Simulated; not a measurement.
# AlCl− (quartet): from Hartree-Fock to the top rungs, aug-cc-pVDZ

How much of the correlation energy of AlCl− (quartet) does each wave-function method recover here?

Computed with an electronic-structure code, Gaussian basis. Level: aug-cc-pVDZ, core rule «outside noble gas», up to 10 orbitals frozen.

The runs, in order: UHF; CCSD(T) on ROHF; CCSD(T) on UHF; BCCD(T) on ROHF; CISD; CCSDT(Q) on ROHF; CCSDT(Q) on UHF.

24 further runs of the same task are left out: 11 for a known fault of the program, 6 that didn't finish, 7 set aside as unsound or not needed.

### Step 1. The geometry

The geometry is a PBE0/def2-TZVPD stationary point (not a proven minimum) of the parent state, kept for this charge and spin.

2 atoms, charge -1, spin multiplicity 4.

Atoms are counted from 1 here; the program's logs count them from 0.

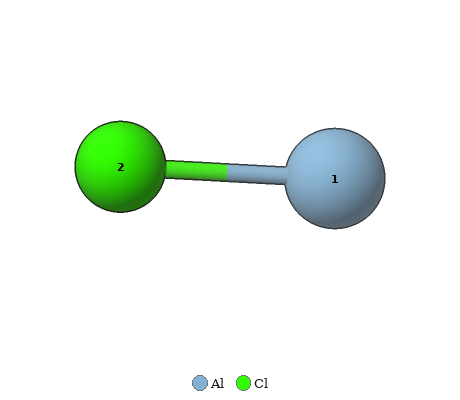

The geometry (aluminium light blue, chlorine green); atoms are numbered from 1 in the order of the file.

In the tables R marks a restricted open-shell determinant and U an unrestricted one; energies count from the table's Hartree-Fock row.

### Step 2. UHF

The input, in.yaml:

```yaml
crystal:
  periodic: [false, false, false]
  atoms:
    - {symbol: Al, position_ang: [0.000000, 0.000000, 0.000000]}
    - {symbol: Cl, position_ang: [0.000000, 0.000000, 2.303900]}
basis:
  gaussian: {orbitals: aug-cc-pVDZ}
total_charge: -1
magnetization: {spin_polarized: true, initial_magnetization: 3}
hamiltonian: {xc: hf}
output: {orbitals: {seedname: orbitals}}
```

Command:

```console
$ dft run in.yaml --threads 1 --pin off --events-out ev --progress --plain --max-ram 2393MiB
```

What it wrote:

```text
Functional definition: HF
  name "HF"
  cite "Fock, Z. Phys. 61, 126 (1930) doi:10.1007/BF01340294"
  parent pbe
  exchange = exact_x
  correlation = 0
539 factors; integrals over basis functions are off by at most 8.9e-4 eV
mean field evaluation 1: about -19079.9593 eV, gradient 2.0e1 eV
mean field evaluation 2: about -19079.9682 eV, gradient 2.0e1 eV
mean field evaluation 4: about -19086.0184 eV, gradient 4.3e0 eV
mean field evaluation 8: about -19086.9768 eV, gradient 2.1e-1 eV
mean field evaluation 16: about -19086.6707 eV, gradient 2.2e0 eV
mean field evaluation 32: about -19080.3927 eV, gradient 7.0e0 eV
mean field evaluation 64: about -19080.7296 eV, gradient 9.3e0 eV
mean field evaluation 96: about -19077.9771 eV, gradient 9.1e0 eV
mean field evaluation 128: about -19073.8935 eV, gradient 1.2e1 eV
mean field -19086.98246085 eV, -701.4336678150 hartree, gradient 8.7e-6 eV, S^2 3.751699; 1 other end points of the search recorded, 0 dependent functions left out
reference -19086.98246085 eV, -701.4336678150 hartree; 17, 14 occupied and 37, 40 virtual orbitals, 539 factors
Total energy: -19086.98246085 eV, -701.4336678150 hartree
```

Wall time 2.3 s (1 thread of Arm Neoverse V1, shared host).

From the report: ⟨S²⟩ of the determinant 3.752 (pure quartet: 3.75).

### Step 3. CCSD(T) on ROHF

in.yaml, as its differences from that of step 2:

```diff
@@ -8,4 +8,3 @@
 total_charge: -1
-magnetization: {spin_polarized: true, initial_magnetization: 3}
-hamiltonian: {xc: hf}
-output: {orbitals: {seedname: orbitals}}
+magnetization: {spin_polarized: false, initial_magnetization: 3}
+correlation: {method: ccsd_t, electrons: outside_noble_gas}
```

The command is unchanged.

What it wrote:

```text
Functional definition: HF
  name "HF"
  cite "Fock, Z. Phys. 61, 126 (1930) doi:10.1007/BF01340294"
  parent pbe
  exchange = exact_x
  correlation = 0
539 factors; integrals over basis functions are off by at most 8.9e-4 eV
mean field evaluation 1: about -19080.6132 eV, gradient 2.1e1 eV
mean field evaluation 2: about -19080.6290 eV, gradient 2.1e1 eV
mean field evaluation 4: about -19086.5467 eV, gradient 4.6e0 eV
mean field evaluation 8: about -19086.9586 eV, gradient 2.1e-1 eV
mean field evaluation 16: about -19086.5545 eV, gradient 4.6e0 eV
mean field evaluation 32: about -19083.4636 eV, gradient 4.5e0 eV
mean field evaluation 64: about -19084.9585 eV, gradient 1.8e0 eV
mean field evaluation 96: about -19085.4263 eV, gradient 5.0e0 eV
mean field evaluation 128: about -19082.5215 eV, gradient 1.5e-1 eV
mean field evaluation 160: about -19085.0285 eV, gradient 9.4e-2 eV
mean field -19086.96885728 eV, -701.4331678929 hartree, gradient 1.8e-6 eV, S^2 3.750000; 5 other end points of the search recorded, 0 dependent functions left out
mean field evaluation 192: about -19084.5172 eV, gradient 4.4e0 eV
determinant -19086.96885728 eV, -701.4331678929 hartree, with singles and doubles -19092.28594323 eV, -701.6285671976 hartree
determinant -19085.51813011 eV, -701.3798546527 hartree, with singles and doubles -19090.80740667 eV, -701.5742319813 hartree
determinant -19085.02764552 eV, -701.3618296767 hartree, with singles and doubles -19090.19007494 eV, -701.5515454583 hartree
determinant -19084.99081537 eV, -701.3604761935 hartree, with singles and doubles -19090.35116727 eV, -701.5574654924 hartree
determinant -19084.89944097 eV, -701.3571182463 hartree, with singles and doubles -19090.14325529 eV, -701.5498248680 hartree
determinant -19083.84861924 eV, -701.3185012599 hartree, with singles and doubles -19089.26892773 eV, -701.5176939230 hartree
10 core orbitals not correlated: weight in the atoms' cores, before any rotation towards them, 1.000 or more for the frozen orbitals, at most 0.000 for the correlated occupied ones
reference -19086.96885728 eV, -701.4331678929 hartree; 7, 4 occupied and 37, 40 virtual orbitals, 539 factors
second order -4.81638940 eV of doubles, -0.00912495 eV of singles
cycle   1  -5.31746764 eV  change   -3.8e-4 eV  update   6.2e-4
cycle   2  -5.31756730 eV  change   -1.0e-4 eV  update   3.8e-4
cycle   3  -5.31760990 eV  change   -4.3e-5 eV  update   2.1e-4
cycle   4  -5.31757958 eV  change    3.0e-5 eV  update   7.0e-5
cycle   5  -5.31761125 eV  change   -3.2e-5 eV  update   2.8e-5
cycle   6  -5.31764483 eV  change   -3.4e-5 eV  update   8.8e-6
cycle   7  -5.31765045 eV  change   -5.6e-6 eV  update   3.3e-6
perturbative correction -0.15447703 eV, -0.0056769263 hartree
Total energy: -19092.44098476 eV, -701.6342648688 hartree
```

Wall time 5.5 s (1 thread of Arm Neoverse V1, shared host).

From the report: correlation -5.4721 eV; T1 0.019; largest double amplitude 0.06.

### Step 4. CCSD(T) on UHF

in.yaml, as its differences from that of step 3:

```diff
@@ -8,3 +8,3 @@
 total_charge: -1
-magnetization: {spin_polarized: false, initial_magnetization: 3}
+magnetization: {spin_polarized: true, initial_magnetization: 3}
 correlation: {method: ccsd_t, electrons: outside_noble_gas}
```

The command is unchanged.

What it wrote:

```text
Functional definition: HF
  name "HF"
  cite "Fock, Z. Phys. 61, 126 (1930) doi:10.1007/BF01340294"
  parent pbe
  exchange = exact_x
  correlation = 0
539 factors; integrals over basis functions are off by at most 8.9e-4 eV
mean field evaluation 1: about -19079.9593 eV, gradient 2.0e1 eV
mean field evaluation 2: about -19079.9682 eV, gradient 2.0e1 eV
mean field evaluation 4: about -19086.0184 eV, gradient 4.3e0 eV
mean field evaluation 8: about -19086.9768 eV, gradient 2.1e-1 eV
mean field evaluation 16: about -19086.0225 eV, gradient 4.3e0 eV
mean field evaluation 32: about -19086.4299 eV, gradient 3.3e0 eV
mean field evaluation 64: about -19085.0129 eV, gradient 1.2e-2 eV
mean field evaluation 96: about -19081.9049 eV, gradient 7.1e0 eV
mean field evaluation 128: about -19081.6838 eV, gradient 6.8e0 eV
mean field -19086.98246085 eV, -701.4336678150 hartree, gradient 3.7e-6 eV, S^2 3.751699; 6 other end points of the search recorded, 0 dependent functions left out
determinant -19086.98246085 eV, -701.4336678150 hartree, with singles and doubles -19092.28631325 eV, -701.6285807953 hartree
determinant -19085.54434309 eV, -701.3808179619 hartree, with singles and doubles -19090.80900256 eV, -701.5742906289 hartree
determinant -19085.05037457 eV, -701.3626649538 hartree, with singles and doubles -19090.19102981 eV, -701.5515805494 hartree
determinant -19085.01291330 eV, -701.3612882774 hartree, with singles and doubles -19090.35450250 eV, -701.5575880597 hartree
determinant -19084.92055105 eV, -701.3578940273 hartree, with singles and doubles -19090.14490787 eV, -701.5498855994 hartree
10 core orbitals not correlated: weight in the atoms' cores, before any rotation towards them, 1.000 or more for the frozen orbitals, at most 0.000 for the correlated occupied ones
reference -19086.98246085 eV, -701.4336678150 hartree; 7, 4 occupied and 37, 40 virtual orbitals, 539 factors
second order -4.81528317 eV of doubles, -0.00000000 eV of singles
cycle   1  -5.30427343 eV  change   -4.2e-4 eV  update   6.3e-4
cycle   2  -5.30438825 eV  change   -1.1e-4 eV  update   4.0e-4
cycle   3  -5.30444179 eV  change   -5.4e-5 eV  update   2.2e-4
cycle   4  -5.30440726 eV  change    3.5e-5 eV  update   7.3e-5
cycle   5  -5.30444368 eV  change   -3.6e-5 eV  update   2.7e-5
cycle   6  -5.30447637 eV  change   -3.3e-5 eV  update   8.7e-6
cycle   7  -5.30448158 eV  change   -5.2e-6 eV  update   3.3e-6
perturbative correction -0.15437633 eV, -0.0056732257 hartree
Total energy: -19092.44131877 eV, -701.6342771433 hartree
```

It took 4.9 s on 1 thread of Arm Neoverse V1, shared host.

From the report: ⟨S²⟩ of the determinant 3.752 (pure quartet: 3.75); correlation -5.4589 eV; T1 0.017; largest double amplitude 0.06.

### Step 5. BCCD(T) on ROHF

in.yaml, as its differences from that of step 4:

```diff
@@ -8,3 +8,3 @@
 total_charge: -1
-magnetization: {spin_polarized: true, initial_magnetization: 3}
-correlation: {method: ccsd_t, electrons: outside_noble_gas}
+magnetization: {spin_polarized: false, initial_magnetization: 3}
+correlation: {method: bccd_t, electrons: outside_noble_gas}
```

Same command.

What it wrote:

```text
Functional definition: HF
  name "HF"
  cite "Fock, Z. Phys. 61, 126 (1930) doi:10.1007/BF01340294"
  parent pbe
  exchange = exact_x
  correlation = 0
539 factors; integrals over basis functions are off by at most 8.9e-4 eV
mean field evaluation 1: about -19080.6132 eV, gradient 2.1e1 eV
mean field evaluation 2: about -19080.6290 eV, gradient 2.1e1 eV
mean field evaluation 4: about -19086.5467 eV, gradient 4.6e0 eV
mean field evaluation 8: about -19086.9586 eV, gradient 2.1e-1 eV
mean field evaluation 16: about -19086.5545 eV, gradient 4.6e0 eV
mean field evaluation 32: about -19083.4636 eV, gradient 4.5e0 eV
mean field evaluation 64: about -19084.9585 eV, gradient 1.8e0 eV
mean field evaluation 96: about -19085.4263 eV, gradient 5.0e0 eV
mean field evaluation 128: about -19082.5215 eV, gradient 1.5e-1 eV
mean field evaluation 160: about -19085.0285 eV, gradient 9.4e-2 eV
mean field -19086.96885728 eV, -701.4331678929 hartree, gradient 1.8e-6 eV, S^2 3.750000; 5 other end points of the search recorded, 0 dependent functions left out
mean field evaluation 192: about -19084.5172 eV, gradient 4.4e0 eV
determinant -19086.96885728 eV, -701.4331678929 hartree, with singles and doubles -19092.28594323 eV, -701.6285671976 hartree
determinant -19085.51813011 eV, -701.3798546527 hartree, with singles and doubles -19090.80740667 eV, -701.5742319813 hartree
determinant -19085.02764552 eV, -701.3618296767 hartree, with singles and doubles -19090.19007494 eV, -701.5515454583 hartree
determinant -19084.99081537 eV, -701.3604761935 hartree, with singles and doubles -19090.35116727 eV, -701.5574654924 hartree
determinant -19084.89944097 eV, -701.3571182463 hartree, with singles and doubles -19090.14325529 eV, -701.5498248680 hartree
determinant -19083.84861924 eV, -701.3185012599 hartree, with singles and doubles -19089.26892773 eV, -701.5176939230 hartree
10 core orbitals not correlated: weight in the atoms' cores, before any rotation towards them, 1.000 or more for the frozen orbitals, at most 0.000 for the correlated occupied ones
reference -19086.96885728 eV, -701.4331678929 hartree; 7, 4 occupied and 37, 40 virtual orbitals, 539 factors
second order -4.81638940 eV of doubles, -0.00912495 eV of singles
cycle   1  -5.31183084 eV  change    5.3e-3 eV  update   6.4e-3
cycle   2  -5.31173578 eV  change    9.5e-5 eV  update   1.4e-3
cycle   3  -5.31160807 eV  change    1.3e-4 eV  update   7.6e-4
cycle   4  -5.31138336 eV  change    2.2e-4 eV  update   3.5e-4
cycle   5  -5.31152662 eV  change   -1.4e-4 eV  update   1.7e-4
cycle   6  -5.31156035 eV  change   -3.4e-5 eV  update   5.9e-5
cycle   7  -5.31155428 eV  change    6.1e-6 eV  update   1.9e-5
cycle   8  -5.31155191 eV  change    2.4e-6 eV  update   7.2e-6
perturbative correction -0.16072291 eV, -0.0059064578 hartree
Total energy: -19092.44113210 eV, -701.6342702833 hartree
```

Run time: 6 s. Hardware: 1 thread of Arm Neoverse V1, shared host.

From the report: correlation -5.4723 eV; largest double amplitude 0.06.

[end of part 1 of 2]
